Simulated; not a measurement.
**Single-point calculation of Al5S6 (charge +1)**

The run: single-point calculation of Al5S6, charge +1. Method and program: RKS PBE0-D4/def2-SVP.

The geometry comes from this level: r2SCAN-D4/def2-SVP.

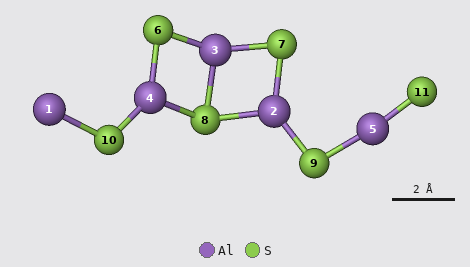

The structure (ball-and-stick view, seen at a tilt; atoms are numbered from 1 in the order of the input). Sticks mark near contacts. Bond lengths as drawn: Al–S 2.00 to 2.37 Å.

The input:
```yaml
crystal:
  periodic: [false, false, false]
  atoms:
    - {symbol: Al, position_ang: [-0.803769, 5.981620, -1.829621]}
    - {symbol: Al, position_ang: [-0.058806, -1.547518, 0.017812]}
    - {symbol: Al, position_ang: [1.644886, 0.572100, 0.481626]}
    - {symbol: Al, position_ang: [0.225300, 2.459851, -1.026166]}
    - {symbol: Al, position_ang: [-1.197572, -4.340635, 1.278392]}
    - {symbol: S, position_ang: [1.741807, 2.722745, 0.555037]}
    - {symbol: S, position_ang: [1.398717, -1.249137, 1.627368]}
    - {symbol: S, position_ang: [0.410483, 0.161960, -1.422356]}
    - {symbol: S, position_ang: [-1.567916, -2.999595, -0.431328]}
    - {symbol: S, position_ang: [-1.092571, 3.647251, -2.148959]}
    - {symbol: S, position_ang: [-0.700549, -5.408641, 2.898175]}
basis:
  gaussian: {orbitals: def2-SVP, initial_orbitals: start.molden}
total_charge: 1
hamiltonian: {xc: pbe0, dispersion: d4}
scf: {omitted_lower_state_checks: [starts]}
output: {orbitals: {seedname: orbitals}}
```

Run on 4 threads of AMD EPYC, 23 GiB of memory available, shared host.

Run as:
```bash
dft run in.yaml --threads 4 --pin off --events-out ev --progress --plain --max-ram 6963MiB
```

What the program printed:
```
Functional definition: PBE0
  name "PBE0"
  cite "Adamo & Barone, J. Chem. Phys. 110, 6158 (1999) doi:10.1063/1.478522"
  cite "Perdew, Burke & Ernzerhof, Phys. Rev. Lett. 77, 3865 (1996) doi:10.1103/PhysRevLett.77.3865"
  parent pbe
  parameter a = 0.25
  parameter kappa = 0.804
  parameter beta = 0.06672455060314922
  exchange = (1 - a)*pbe_x(kappa = kappa, mu = beta*pi^2/3) + a*exact_x
  correlation = pbe_c(beta = beta)
these checks for a lower state are left out or cut short: starts
1738 factors; integrals over basis functions are off by at most 9.8e-4 eV
mean field evaluation 1: about -97933.6661 eV, gradient 7.8e0 eV
mean field evaluation 2: about -97933.8622 eV, gradient 1.4e-1 eV
mean field evaluation 4: about -97933.9762 eV, gradient 3.7e-4 eV
mean field -97933.97619067 eV, -3599.0072429740 hartree, gradient 2.0e-5 eV, S^2 0.000000; 0 other end points of the search recorded, 0 dependent functions left out
reference -97933.97623630 eV, -3599.0072446507 hartree; 80, 80 occupied and 118, 118 virtual orbitals, 1738 factors
Total energy: -97934.67085274 eV, -3599.0327713341 hartree
Checks for a lower state left out: starts
```

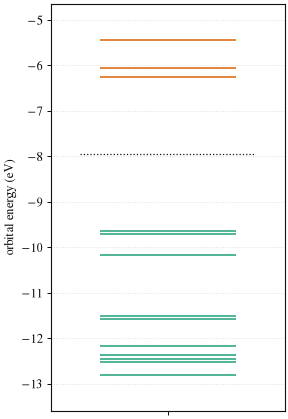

Orbital energies near the frontier; the dotted line parts filled from empty levels, and levels within 0.02 eV of each other stand side by side. Highest filled −9.65 eV, lowest empty −6.25 eV, 3.40 eV apart.

Summary:

| quantity | value |
| --- | --- |
| outcome | converged |
| total energy | −97934.6709 eV |
| mean-field energy | −97933.9762 eV |
| dispersion energy | −0.6946 eV |
| SCF solution under orbital rotations | stable |
| HOMO | −9.65 eV |
| LUMO | −6.25 eV |
| wall time | 4.8 s (CPU time 18 s) |
| peak memory | 0.71 GiB |
